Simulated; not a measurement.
# HfO2: Ga on a Hf site, part 3 of 4

What does Ga on a Hf site do to the electrons of HfO2? The defect is relaxed in a supercell and its densities are compared with the perfect crystal's.

DFT PBE, scalar-relativistic, plane waves, PAW.

### Step 4. The neutral defect

input.yaml

```yaml
crystal:
  lattice:
    - [-4.813533, -4.813533, 3.205415]
    - [-4.813533, 4.813533, 3.205415]
    - [-9.627066, 0.0, -6.410831]
  atoms:
    - { symbol: Ga, position: [8.87394e-05, 0.0001907118, -0.000171441], spin: 0.2 }
    - { symbol: Hf, position: [0.248645383, 0.2479999495, 0.7558843076] }
    - { symbol: Hf, position: [0.5000793657, 0.5002138617, -0.0001712542] }
    - { symbol: Hf, position: [0.5001102887, 0.5002009941, 0.4998483387] }
    - { symbol: Hf, position: [0.7515753719, 0.7523985164, 0.2437937002] }
    - { symbol: Hf, position: [0.7494401718, 0.7499046317, 0.7497731983] }
    - { symbol: Hf, position: [7.15539e-05, 0.0002236195, 0.4998441802] }
    - { symbol: Hf, position: [0.2507009883, 0.2505409746, 0.2498984142] }
    - { symbol: Hf, position: [0.7577041124, 0.2461704521, 0.7538797951] }
    - { symbol: Hf, position: [0.0001115697, 0.5002101584, 0.4998530613] }
    - { symbol: Hf, position: [0.2478471789, 0.7531989166, 0.7520020023] }
    - { symbol: Hf, position: [0.2424979193, 0.7542547131, 0.2458053257] }
    - { symbol: Hf, position: [0.5000939993, 0.0002077758, -0.0001578124] }
    - { symbol: Hf, position: [0.500083047, 0.0002036395, 0.4998295358] }
    - { symbol: Hf, position: [0.7523142602, 0.2472333548, 0.2476609302] }
    - { symbol: Hf, position: [8.23101e-05, 0.5002014525, -0.0001834618] }
    - { symbol: O, position: [0.6753037274, 0.4779502131, 0.8266071336] }
    - { symbol: O, position: [0.922941093, 0.7290937997, 0.575578365] }
    - { symbol: O, position: [0.1692333613, 0.9763680106, 0.8305367994], spin: 0.2 }
    - { symbol: O, position: [0.1727655107, 0.9795091877, 0.3255214848] }
    - { symbol: O, position: [0.4248912466, 0.2285037242, 0.0765681671] }
    - { symbol: O, position: [0.4223581202, 0.2275873109, 0.5774126714] }
    - { symbol: O, position: [0.6747795106, 0.4787458649, 0.3250915722] }
    - { symbol: O, position: [0.9295661185, 0.7340509034, 0.0714422416], spin: 0.2 }
    - { symbol: O, position: [0.7768308384, 0.0719427742, 0.9272601063], spin: 0.2 }
    - { symbol: O, position: [0.0251871584, 0.3267449977, 0.6735093812] }
    - { symbol: O, position: [0.2731720394, 0.5718633861, 0.9226718902] }
    - { symbol: O, position: [0.2710165391, 0.5786764937, 0.421848919] }
    - { symbol: O, position: [0.5175262486, 0.8258135728, 0.1736418531] }
    - { symbol: O, position: [0.5210896871, 0.8266380719, 0.6740937854] }
    - { symbol: O, position: [0.7721764589, 0.0765197979, 0.4235110305] }
    - { symbol: O, position: [0.0215950518, 0.3294935617, 0.1746896037] }
    - { symbol: O, position: [0.482665376, 0.1746089987, 0.8260447383] }
    - { symbol: O, position: [0.7291908478, 0.4217450395, 0.5778412684] }
    - { symbol: O, position: [0.9785705851, 0.6709575149, 0.8249672634] }
    - { symbol: O, position: [0.9750225978, 0.6736371036, 0.3261857879] }
    - { symbol: O, position: [0.2233574565, 0.9284635061, 0.0724218008], spin: 0.2 }
    - { symbol: O, position: [0.2279886426, 0.9239105799, 0.5761620327] }
    - { symbol: O, position: [0.4790823066, 0.1737701548, 0.3255678504] }
    - { symbol: O, position: [0.726996051, 0.4285491561, 0.0769877952] }
    - { symbol: O, position: [0.8273794844, 0.020925699, 0.6741596681] }
    - { symbol: O, position: [0.0772493913, 0.2713265823, 0.4241152493] }
    - { symbol: O, position: [0.3253991592, 0.521663088, 0.6745874512] }
    - { symbol: O, position: [0.324897481, 0.5224745444, 0.1730666771] }
    - { symbol: O, position: [0.5752737155, 0.7719220432, 0.9231049012] }
    - { symbol: O, position: [0.5778496199, 0.7728223957, 0.4222558698] }
    - { symbol: O, position: [0.8309618741, 0.0240311402, 0.169143751], spin: 0.2 }
    - { symbol: O, position: [0.0706208086, 0.2663472691, 0.92822296], spin: 0.2 }
magnetization:
  spin_polarized: true
basis:
  ecutwfc: 420
  fft_grid_basis: typed
kpoints:
  mp_grid: { grid: [2, 2, 1] }
hamiltonian:
  xc: pbe
  pseudopotentials: { kind: paw }
scf:
  occupations: { method: gaussian, width: 0.05 }
output:
  forces: true
  stress: false
  eigenvalues: true
  bader: true
  write_density: true
  volumetric_format: npy
  populations: true
```

Launch:

```
$ dft run input.yaml --threads 4 --pin off --max-ram 10240MiB --backend cpu --events-out ev --progress --plain --runs-dir out
```

What it wrote:

```text
Warning: RAYON_NUM_THREADS=4 ignored (pool sized by the plan → 4); use --threads N
Engine: dft, x86_64-unknown-linux-gnu
Pseudopotentials: kind: paw
Pseudopotential: Ga, paw, valence charge 13, recommended cutoff 420 eV (normal), Ga.paw
Pseudopotential: Hf, paw, valence charge 26, recommended cutoff 420 eV (normal), Hf.paw
Pseudopotential: O, paw, valence charge 6, recommended cutoff 420 eV (normal), O.paw
Functional definition: PBE
  parameter kappa = 0.804
  parameter beta = 0.06672455060314922
  exchange = pbe_x(kappa = kappa, mu = beta*pi^2/3)
  correlation = pbe_c(beta = beta)
Crystal: 48 atoms, lattice volume = 594.158 Å³
Basis set: ecut = 420 eV, 11539 PW (Γ), exchange–correlation on 108×108×160 points (8 copies of the dense FFT grid, shifted against one another)
Bands: 358, of which v1, the nominal top of the filled ones, is band 298 counted from 1 (297 counted from 0)
Symmetry: 1 space group operations
Space group: P1 (ITA 1), of the structure as read, at distance tolerance 8.4e-5 Å
Magnetic group: BNS 1.1 (UNI 1), of the structure as read, at distance tolerance 8.4e-5 Å
k-points: 4
Non-local potential: Ga, projectors of the file, l = 0: 2, l = 1: 2, l = 2: 3, l = 3: 1
Non-local potential: Hf, projectors of the file, l = 0: 3, l = 1: 2, l = 2: 2, l = 3: 3
Non-local potential: O, projectors of the file, l = 0: 2, l = 1: 2, l = 2: 1
PAW form: soft (Blöchl's): semilocal exchange-correlation on the pseudo side does not see the compensation charge
PAW one-centre angular grid: Ga, 590 points (default); XC on 64 Gauss nodes
PAW one-centre angular grid: Hf, 590 points (default); XC on 64 Gauss nodes
PAW one-centre angular grid: O, 110 points (default); XC on 64 Gauss nodes
Initial density: superposition of atomic densities (chi_scale 0.1, normalization cell, long waves kept (reshape's long-wave potential 0.45 eV rms))
Starting moments: Σ|m| = 1.4 μB on 7 of 48 sites
Initial wavefunctions: pseudopotential atomic-orbital guess
Functional: x = pbe(κ = 0.804, μ = 0.2195149727645171), c = pbe(β = 0.06672455060314922)
SCF iter   1: F=—  HF=-257851.616766 eV  |F-HF|=—  |Δ(HF+E_count)|=         —  Δρ=4.71e-2 (↑4.71e-2 ↓4.67e-2)  dr2=7.57e1  dr2_m=5.78e-2  M=1.000 μB ∫|m|=1.130 μB  β_m=0.30  ethr=3.10e-3  ⟨swp⟩=5.0  Hψ=8462  notcnv=0  defer=116
Mixer restart at iter 1: flushing history
preconditioner: auto → Kerker (q_TF=auto, 2.729 Å⁻¹)  [metal: Δε(μ)=0.018 eV  Ē_g=18.515 eV  σ=0.050 eV  W_gap=0.19  n_scr=206 (ndim 8)  ℏωp=36.2 eV  f_vac=0.005  D(μ)=11.88/eV (n_scr^D=74)]
spin=Collinear: Kerker preconditioning applied to the charge; magnetization (m = ρ↑ − ρ↓) channel mixes plain (no charge-response kernel on spin).
SCF iter   2: F=—  HF=-257841.008523 eV  |F-HF|=—  |Δ(HF+E_count)|=    1.06e1  Δρ=3.08e-2 (↑3.06e-2 ↓3.08e-2)  dr2=3.82e1  dr2_m=4.03e-2  M=1.000 μB ∫|m|=1.106 μB  β_m=0.53  ethr=3.10e-3  ⟨swp⟩=3.0  Hψ=5539  notcnv=0  defer=422
SCF iter   3: F=—  HF=-257839.245157 eV  |F-HF|=—  |Δ(HF+E_count)|=    1.76e0  Δρ=1.28e-2 (↑1.26e-2 ↓1.28e-2)  dr2=8.52e0  dr2_m=8.89e-3  M=0.985 μB ∫|m|=1.114 μB  β_m=0.58  ethr=3.10e-3  ⟨swp⟩=3.2  Hψ=5747  notcnv=0  defer=417
SCF iter   4: F=—  HF=-257839.618333 eV  |F-HF|=—  |Δ(HF+E_count)|=   3.73e-1  Δρ=7.62e-3 (↑5.85e-3 ↓7.62e-3)  dr2=1.84e0  dr2_m=5.25e-2  M=0.500 μB ∫|m|=0.681 μB  β_m=0.65  ethr=1.43e-3  ⟨swp⟩=2.0  Hψ=5473  notcnv=0  defer=417
SCF iter   5: F=—  HF=-257839.555488 eV  |F-HF|=—  |Δ(HF+E_count)|=   6.28e-2  Δρ=3.45e-3 (↑3.10e-3 ↓3.45e-3)  dr2=6.90e-1  dr2_m=8.98e-3  M=0.492 μB ∫|m|=0.612 μB  β_m=0.82  ethr=3.09e-4  ⟨swp⟩=2.0  Hψ=4595  notcnv=0  defer=418
SCF iter   6: F=—  HF=-257839.568714 eV  |F-HF|=—  |Δ(HF+E_count)|=   1.32e-2  Δρ=1.54e-3 (↑1.51e-3 ↓1.54e-3)  dr2=2.80e-1  dr2_m=1.20e-4  M=0.425 μB ∫|m|=0.503 μB  β_m=0.83  ethr=1.16e-4  ⟨swp⟩=2.0  Hψ=4398  notcnv=0  defer=423
SCF iter   7: F=—  HF=-257839.556182 eV  |F-HF|=—  |Δ(HF+E_count)|=   1.25e-2  Δρ=1.02e-3 (↑9.17e-4 ↓1.02e-3)  dr2=1.55e-1  dr2_m=6.96e-5  M=0.431 μB ∫|m|=0.507 μB  β_m=0.91  ethr=4.70e-5  ⟨swp⟩=1.8  Hψ=3055  notcnv=0  defer=424
preconditioner: auto → Resta (q_TF=auto, 2.729 Å⁻¹)  ε∞=5.1  [insulator: Δε(μ)=0.081 eV  Ē_g=17.783 eV  σ=0.050 eV  W_gap=0.75  n_scr=206 (ndim 8)  ℏωp=36.2 eV  f_vac=0.086  D(μ)=5.30/eV (n_scr^D=20)  ε∞_Penn≈5.1]
spin=Collinear: Resta preconditioning applied to the charge; magnetization (m = ρ↑ − ρ↓) channel mixes plain (no charge-response kernel on spin).
SCF iter   8: F=—  HF=-257839.535768 eV  |F-HF|=—  |Δ(HF+E_count)|=   2.04e-2  Δρ=1.43e-3 (↑7.27e-4 ↓1.43e-3)  dr2=2.10e-2  dr2_m=1.93e-3  M=0.380 μB ∫|m|=0.452 μB  β_m=0.85  ethr=2.60e-5  ⟨swp⟩=2.0  Hψ=4730  notcnv=0  defer=424
SCF iter   9: F=—  HF=-257839.538057 eV  |F-HF|=—  |Δ(HF+E_count)|=   2.29e-3  Δρ=5.06e-4 (↑3.69e-4 ↓5.06e-4)  dr2=3.29e-3  dr2_m=3.10e-4  M=0.366 μB ∫|m|=0.434 μB  β_m=0.82  ethr=3.54e-6  ⟨swp⟩=2.0  Hψ=5458  notcnv=0  defer=424
SCF iter  10: F=—  HF=-257839.538044 eV  |F-HF|=—  |Δ(HF+E_count)|=   1.25e-5  Δρ=3.53e-4 (↑2.40e-4 ↓3.53e-4)  dr2=1.62e-3  dr2_m=1.16e-4  M=0.350 μB ∫|m|=0.415 μB  β_m=0.72  ethr=5.53e-7  ⟨swp⟩=2.0  Hψ=5213  notcnv=0  defer=424
SCF iter  11: F=—  HF=-257839.537785 eV  |F-HF|=—  |Δ(HF+E_count)|=   2.59e-4  Δρ=1.15e-4 (↑1.15e-4 ↓1.05e-4)  dr2=1.09e-4  dr2_m=4.08e-5  M=0.339 μB ∫|m|=0.401 μB  β_m=0.82  ethr=2.72e-7  ⟨swp⟩=2.0  Hψ=5132  notcnv=0  defer=424
SCF iter  12: F=—  HF=-257839.537821 eV  |F-HF|=—  |Δ(HF+E_count)|=   3.61e-5  Δρ=6.11e-5 (↑5.71e-5 ↓6.11e-5)  dr2=3.57e-5  dr2_m=1.02e-5  M=0.328 μB ∫|m|=0.387 μB  β_m=0.77  ethr=1.83e-8  ⟨swp⟩=2.0  Hψ=5142  notcnv=0  defer=424
SCF iter  13: F=—  HF=-257839.537802 eV  |F-HF|=—  |Δ(HF+E_count)|=   1.98e-5  Δρ=3.92e-5 (↑2.94e-5 ↓3.92e-5)  dr2=7.22e-6  dr2_m=4.38e-6  M=0.322 μB ∫|m|=0.379 μB  β_m=0.74  ethr=6.00e-9  ⟨swp⟩=2.0  Hψ=5230  notcnv=0  defer=424
SCF iter  14: F=—  HF=-257839.537800 eV  |F-HF|=—  |Δ(HF+E_count)|=   1.81e-6  Δρ=2.04e-5 (↑2.04e-5 ↓1.60e-5)  dr2=9.47e-7  dr2_m=1.61e-6  M=0.317 μB ∫|m|=0.373 μB  β_m=0.87  ethr=1.21e-9  ⟨swp⟩=2.0  Hψ=5246  notcnv=0  defer=424
SCF iter  15: F=—  HF=-257839.537801 eV  |F-HF|=—  |Δ(HF+E_count)|=   9.04e-7  Δρ=1.44e-5 (↑9.29e-6 ↓1.44e-5)  dr2=1.29e-6  dr2_m=4.67e-7  M=0.314 μB ∫|m|=0.367 μB  β_m=0.88  ethr=1.59e-10  ⟨swp⟩=2.5  Hψ=5294  notcnv=0  defer=424
SCF iter  16: F=—  HF=-257839.537801 eV  |F-HF|=—  |Δ(HF+E_count)|=   2.75e-7  Δρ=6.51e-6 (↑5.89e-6 ↓6.51e-6)  dr2=4.69e-7  dr2_m=1.02e-7  M=0.311 μB ∫|m|=0.365 μB  β_m=0.80  ethr=1.59e-10  ⟨swp⟩=2.0  Hψ=5234  notcnv=0  defer=424
SCF iter  17: F=—  HF=-257839.537801 eV  |F-HF|=—  |Δ(HF+E_count)|=   6.55e-8  Δρ=3.68e-6 (↑3.68e-6 ↓3.46e-6)  dr2=2.28e-7  dr2_m=5.99e-9  M=0.310 μB ∫|m|=0.363 μB  β_m=0.69  ethr=7.89e-11  ⟨swp⟩=2.0  Hψ=5232  notcnv=0  defer=424
SCF iter  18: F=—  HF=-257839.537801 eV  |F-HF|=—  |Δ(HF+E_count)|=   4.19e-9  Δρ=1.23e-6 (↑1.23e-6 ↓9.17e-7)  dr2=2.15e-8  dr2_m=1.47e-9  M=0.310 μB ∫|m|=0.362 μB  β_m=0.84  ethr=3.82e-11  ⟨swp⟩=2.0  Hψ=4742  notcnv=0  defer=424
SCF iter  19: F=-257839.537801 eV  HF=-257839.537801 eV  |F-HF|=5.01e-9  |Δ(HF+E_count)|=   2.57e-8  Δρ=6.64e-7 (↑5.81e-7 ↓6.64e-7)  dr2=8.71e-9  dr2_m=9.97e-11  M=0.310 μB ∫|m|=0.362 μB  ethr=3.62e-12  ⟨swp⟩=10.8  Hψ=13308  notcnv=0
SCF 1 converged in 19 iterations: F = -257839.537801 eV  dr2 = 8.71e-9
SCF converged after 19 iterations
Magnetization: 0.3098 μB (297.6549 up, 297.3451 down)
Absolute magnetization: 0.3634 μB (∫|ρ↑−ρ↓|, with the PAW one-centre terms)
Spin contamination: 0.0015 ħ² per cell (⟨S²⟩ above its minimum at these occupations)
Per-site moments (μB) at R_I (Å): [(-0.0006521239405744505, 0.830737343666432), (-0.000651428306455716, 0.8546201587868854), (-0.00019111589100623806, 0.8539645801620716), (-8.916794722737884e-5, 0.8623039926865245), (-0.0006531006109939991, 0.8546797245477394), (-0.0002620602004472874, 0.8537325542353421), (-0.0003558209644713219, 0.8542854937404487), (-0.00026271775060988684, 0.8537915994461774), (-0.000453490204700438, 0.8536152041643155), (-0.00023579794009247142, 0.8553630392184536), (-0.0006125050308107801, 0.8473574472012328), (-0.0004548744929958258, 0.8536423255613683), (-0.0006337931527599446, 0.8564093962500554), (-0.0001865527752958855, 0.8563562430172843), (-0.0006133794157624031, 0.8474001300974486), (-0.0009468500937392728, 0.8581267094195698), (0.0019759176785536263, 0.8555144080570297), (0.004878506004190316, 0.8553630392184536), (0.027228859702576817, 0.8387193140099358), (0.006888752447030031, 0.8568433374936626), (0.0051829005819999194, 0.8565238250782952), (0.0022607325998385314, 0.8563892875683803), (0.001500945493065401, 0.8633803901033065), (0.027807931360278124, 0.837262043021267), (0.030048178613683273, 0.830737343666432), (0.008086501921554794, 0.8536152041643155), (0.005534672992860823, 0.8539645801620716), (0.0007300798581533877, 0.8601990042264637), (0.004813005383788467, 0.8546797245477394), (0.0023151061633480087, 0.8537325542353421), (0.007052416427793245, 0.8542854937404487), (0.011163955709544544, 0.8545919573582649), (0.004800373800182477, 0.8546201587868854), (0.0007282047741113391, 0.8602372980740322), (0.011151906948880472, 0.8546195736759264), (0.008104485582852447, 0.8536423255613683), (0.03011561272920794, 0.8308375290807769), (0.007042012685725908, 0.854304214800623), (0.0023216128486623438, 0.8537915994461774), (0.0055336561412798295, 0.8539963362472949), (0.006873045871290786, 0.8568324995124348), (0.004877216015353831, 0.85539739138689), (0.001501390576919903, 0.8633608324787572), (0.001985000226931447, 0.8555460427864102), (0.0051792433309539665, 0.856527383172661), (0.0022623826135174867, 0.8563562430172843), (0.02728369327032069, 0.8388055891798043), (0.027763890594589787, 0.8373174090390703)]
Free energy (F): -257839.537801 eV
Harris-Foulkes:  -257839.537801 eV  (|F-HF|=5.01e-9)
Internal energy: -257839.525864 eV  (E = F + TS)
E sigma→0 (E₀):  -257839.531833 eV
Entropy (-TS):   -0.011937 eV (-0.249 meV/atom)
Fermi energy:    11.949780 eV
--- Per-component energies (eV) ---
  E_band       = -961.555286
  E_kinetic    = 12047.118425
  E_local      = -100563.451575  (includes V_loc(G=0)·N_el)
  E_nonlocal   = -16666.370707
  E_hartree    = 45750.685641
  E_xc         = -6927.063576
  E_vxc        = -7058.649176  (∫ρ·V_xc dr)
  E_paw        = -110978.542856  (= ΣΔE_a)
  E_vpaw       = 19778.350360  (= ΣTr[D̂ρ^β])
  E_aug_tail   = 0.079917  (compensation charges beyond the density's cutoff)
  E_ewald      = -80501.981134
  E_smearing   = -0.011937  (= −TS)
  E_closure    = -0.000000  (closes the sum)
  Σ components = -257839.537801   (vs F -257839.537801, Δ=0.00e0)
--- Forces (eV/Å), atoms counted from 1 ---
  atom   1  Ga    -0.00129476    -0.00029239    -0.00036044
  atom   2  Hf     0.00488646    -0.00093140    -0.00187973
  atom   3  Hf    -0.00056186    -0.00003736    -0.00112415
  atom   4  Hf     0.00112722     0.00041107     0.00069084
  atom   5  Hf    -0.00419875     0.00074815     0.00176721
  atom   6  Hf     0.00119085    -0.00434410     0.00141819
  atom   7  Hf     0.00059922    -0.00041481     0.00099947
  atom   8  Hf    -0.00180813     0.00336047    -0.00135635
  atom   9  Hf    -0.00128791     0.00209526     0.00608765
  atom  10  Hf     0.00041661    -0.00031009     0.00097347
  atom  11  Hf     0.00129496     0.00084006     0.00728126
  atom  12  Hf     0.00124399    -0.00226773    -0.00726212
  atom  13  Hf    -0.00024689     0.00016084    -0.00044598
  atom  14  Hf    -0.00020656     0.00047901     0.00080254
  atom  15  Hf    -0.00097372    -0.00147236    -0.00752590
  atom  16  Hf    -0.00099542     0.00032513    -0.00095885
  atom  17  O      0.00167068     0.00403007    -0.00185292
  atom  18  O     -0.00379379     0.00093313     0.00138648
  atom  19  O     -0.00301205     0.00337840     0.00311171
  atom  20  O     -0.00188029    -0.00017832     0.00254416
  atom  21  O     -0.00007747    -0.00212424    -0.00090533
  atom  22  O     -0.00004496    -0.00143623    -0.00618991
  atom  23  O     -0.00322481     0.00051092    -0.00448991
  atom  24  O     -0.00357512     0.00542086     0.00369047
  atom  25  O     -0.00218609     0.00214998    -0.00247851
  atom  26  O      0.00140635    -0.00135129     0.00114971
  atom  27  O      0.00244133     0.00328049     0.00170401
  atom  28  O      0.00076448    -0.00187159     0.00419848
  atom  29  O     -0.00008675     0.00650993    -0.00082965
  atom  30  O     -0.00028886    -0.00064770    -0.00105369
  atom  31  O      0.00042896    -0.00089035     0.00228081
  atom  32  O      0.00231689     0.00345046     0.00029468
  atom  33  O     -0.00036052    -0.00708817     0.00138558
  atom  34  O     -0.00083268     0.00194127    -0.00391391
  atom  35  O     -0.00239740    -0.00385486    -0.00092535
  atom  36  O     -0.00030930     0.00256540    -0.00071607
  atom  37  O      0.00253454    -0.00185513     0.00249971
  atom  38  O     -0.00025908     0.00077943    -0.00206513
  atom  39  O      0.00042850     0.00093907     0.00105428
  atom  40  O     -0.00243949    -0.00344289    -0.00182414
  atom  41  O      0.00187148    -0.00001659    -0.00218411
  atom  42  O      0.00428812    -0.00053133    -0.00063729
  atom  43  O      0.00314758    -0.00086024     0.00454994
  atom  44  O     -0.00146902    -0.00351204     0.00159604
  atom  45  O      0.00009484     0.00233417     0.00047741
  atom  46  O     -0.00050327     0.00159245     0.00551583
  atom  47  O      0.00278086    -0.00323382    -0.00253868
  atom  48  O      0.00337601    -0.00526693    -0.00395373
  max |Σ_I F_I| component: 1.19e-5 eV/Å
--- Band table (eV; the first three rows and the last of 8) ---
[... 4 lines left out ...]
--- Löwdin populations: 48 sites ---
  site symbol       q [e]    m [muB]
     0     Ga     12.0496    -0.0034
     1     Hf     24.5129    -0.0028
     2     Hf     24.5461    -0.0012
     3     Hf     24.5358    -0.0005
     4     Hf     24.5128    -0.0028
     5     Hf     24.5471    -0.0013
     6     Hf     24.5491    -0.0014
     7     Hf     24.5470    -0.0013
     8     Hf     24.5406    -0.0021
     9     Hf     24.5452    -0.0010
    10     Hf     24.5429    -0.0027
    11     Hf     24.5406    -0.0021
    12     Hf     24.5405    -0.0031
    13     Hf     24.5475    -0.0009
    14     Hf     24.5429    -0.0027
    15     Hf     24.5397    -0.0041
    16      O      6.6683     0.0023
    17      O      6.6693     0.0055
    18      O      6.6599     0.0322
    19      O      6.6680     0.0081
    20      O      6.6666     0.0061
    21      O      6.6841     0.0026
    22      O      6.6846     0.0015
    23      O      6.6602     0.0326
    24      O      6.6449     0.0353
    25      O      6.6639     0.0095
    26      O      6.6616     0.0066
    27      O      6.6842     0.0008
    28      O      6.6670     0.0056
    29      O      6.6722     0.0026
    30      O      6.6696     0.0081
    31      O      6.6585     0.0131
    32      O      6.6670     0.0055
    33      O      6.6842     0.0008
    34      O      6.6585     0.0130
    35      O      6.6640     0.0095
    36      O      6.6449     0.0353
    37      O      6.6696     0.0081
    38      O      6.6722     0.0026
    39      O      6.6616     0.0066
    40      O      6.6680     0.0080
    41      O      6.6693     0.0055
    42      O      6.6846     0.0016
    43      O      6.6683     0.0023
    44      O      6.6666     0.0061
    45      O      6.6841     0.0026
    46      O      6.6599     0.0323
    47      O      6.6602     0.0326
  spilling = 0.002511 (of n_electrons = 595.000000)
--- Bader charges: 48 sites ---
  site symbol  charge [e]  shift [e]    m [muB]
     0     Ga      1.9454     0.0098    -0.0017
     1     Hf      2.6683     0.0061    -0.0014
     2     Hf      2.6595     0.0064    -0.0004
     3     Hf      2.6619     0.0059    -0.0002
     4     Hf      2.6683     0.0061    -0.0014
     5     Hf      2.6595     0.0064    -0.0006
     6     Hf      2.6593     0.0064    -0.0008
     7     Hf      2.6595     0.0064    -0.0006
     8     Hf      2.6572     0.0063    -0.0010
     9     Hf      2.6611     0.0063    -0.0005
    10     Hf      2.6562     0.0062    -0.0014
    11     Hf      2.6572     0.0063    -0.0010
    12     Hf      2.6534     0.0063    -0.0014
    13     Hf      2.6591     0.0063    -0.0004
    14     Hf      2.6562     0.0062    -0.0014
    15     Hf      2.6542     0.0062    -0.0021
    16      O     -1.3184     0.0032     0.0022
    17      O     -1.3172     0.0032     0.0052
    18      O     -1.2711     0.0038     0.0306
    19      O     -1.3167     0.0031     0.0074
    20      O     -1.3176     0.0032     0.0056
    21      O     -1.3228     0.0029     0.0024
    22      O     -1.3223     0.0029     0.0016
    23      O     -1.2686     0.0038     0.0313
    24      O     -1.2561     0.0038     0.0340
    25      O     -1.3134     0.0032     0.0087
    26      O     -1.3105     0.0032     0.0060
    27      O     -1.3229     0.0028     0.0008
    28      O     -1.3176     0.0032     0.0052
    29      O     -1.3217     0.0032     0.0025
    30      O     -1.3167     0.0031     0.0076
    31      O     -1.3046     0.0032     0.0121
    32      O     -1.3176     0.0032     0.0051
    33      O     -1.3229     0.0028     0.0008
    34      O     -1.3046     0.0032     0.0120
    35      O     -1.3134     0.0032     0.0088
    36      O     -1.2560     0.0038     0.0341
    37      O     -1.3168     0.0031     0.0076
    38      O     -1.3217     0.0031     0.0025
    39      O     -1.3105     0.0032     0.0060
    40      O     -1.3167     0.0031     0.0074
    41      O     -1.3172     0.0032     0.0052
    42      O     -1.3223     0.0029     0.0016
    43      O     -1.3184     0.0032     0.0022
    44      O     -1.3176     0.0032     0.0056
    45      O     -1.3228     0.0029     0.0024
    46      O     -1.2710     0.0038     0.0306
    47      O     -1.2686     0.0038     0.0313
  estimated error of the sums over rays = 6.0e-4 e
```

Wall time 2.1 min (4 threads of Intel Xeon 6975P-C (Granite Rapids), shared host); peak memory 4.1 GiB.

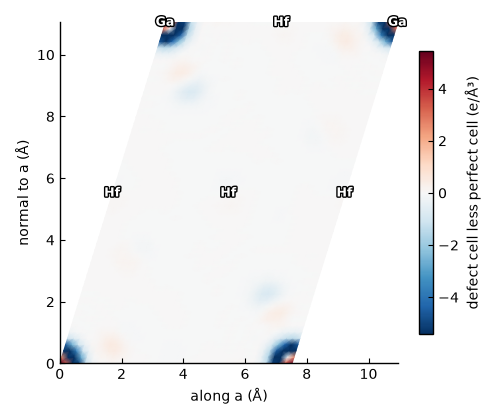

Density of the defect cell less that of the perfect one in a lattice plane of the grid's cell (edges 7.52 and 11.57 Å, at 0.000 of the third edge), which holds Ga and Hf; moved atoms show as pairs of gain and loss.

[end of part 3 of 4]
